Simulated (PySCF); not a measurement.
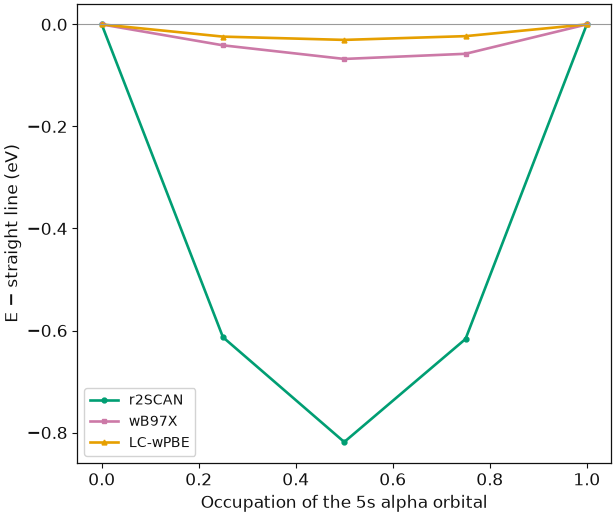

One 5s alpha orbital of Tc⁺ ([Kr] 4d⁵ 5s) is emptied in steps. The plot gives the energy less the straight line between the integer ends. PySCF, jorge-DZP-DKH, spin-free X2C-1e, unrestricted single determinants, no spin-orbit coupling.

**Describe the curvature of each method.**

r2SCAN: convex (delocalisation error), largest departure −0.82 eV, removal energy 16.62 eV; wB97X: convex (delocalisation error), largest departure −0.068 eV, removal energy 15.69 eV; LC-wPBE: convex (delocalisation error), largest departure −0.030 eV, removal energy 15.98 eV. The NIST semi-empirical removal energy is 15.26 eV. The exact energy is a straight line between whole electron numbers.

Cost: 3 timed runs behind this took 4.8 to 8.8 s of wall time each, on one thread of Arm Neoverse V1 or Arm Neoverse V2. The hosts were shared with other jobs, which can slow a run.
